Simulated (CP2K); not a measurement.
System: TiBr₂, space group P-3m1 (No. 164).

Structure:
```
Br Ti
1.0
     3.62900    0.00000    0.00000
    -1.81450    3.14281    0.00000
     0.00000    0.00000    6.49200
Br Ti
2 1
Direct
  0.66667 0.33333 0.75000
  0.33333 0.66667 0.25000
  0.00000 0.00000 0.00000
```

How it was computed, with CP2K 2026.2: DFT in Gaussian orbitals with a plane-wave density, no spin polarisation; energies at scaled volumes of the given cell, shape and fractions fixed, counted from the fit's minimum, third-order Birch-Murnaghan fit. Level: PBE.

k mesh 8×8×4; occupations Fermi–Dirac; smearing width 0.05 eV; potentials GTH PBE with UZH TZVP basis; density cutoff 6123 eV; program settings ngrids 4, basis sets Br TZVP-MOLOPT-PBE-GTH-q7, basis sets Ti TZVP-MOLOPT-PBE-GTH-q12, cutoff ry 450 Ry, rel cutoff ry 60 Ry.

Describe the result: the energy and pressure against volume. The volume takes the values 23.20, 23.69, 24.19, 24.68, 25.17, 25.67, 26.16 Å³/atom.

A third-order Birch–Murnaghan fit gives V0 = 24.33 Å³/atom, B0 = 56.1 GPa and B′ = 4.8. The energy is 10.07 meV/atom at volume 23.20 Å³/atom and 21.03 meV/atom at 26.16 Å³/atom; the lowest computed point is at volume 24.19 Å³/atom (0.19 meV/atom). The pressure falls from 3.01 GPa at volume 23.20 Å³/atom to −3.44 GPa at 26.16 Å³/atom, and changes sign near 24.34 Å³/atom.

| volume (Å³/atom) | energy (meV/atom) | pressure (GPa) |
| --- | --- | --- |
| 23.20 | 10.07 | 3.01 |
| 23.69 | 3.00 | 1.60 |
| 24.19 | 0.19 | 0.35 |
| 24.68 | 0.87 | −0.77 |
| 25.17 | 4.80 | −1.76 |
| 25.67 | 11.63 | −2.65 |
| 26.16 | 21.03 | −3.44 |

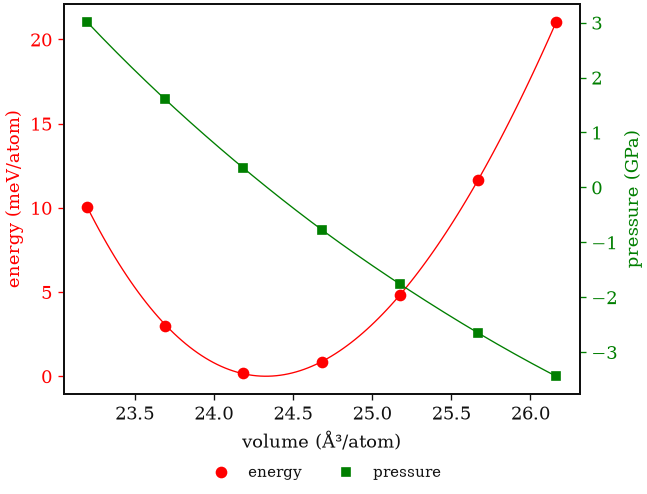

Caveats: shape and atomic fractions are frozen while scaling, which makes layered, chain and framework solids too stiff.

Cost: the PBE equation of state behind this (3 atoms in its input) took 4.3 min of wall time on one thread of Intel Xeon at 2.7 GHz. The host was shared with other jobs.
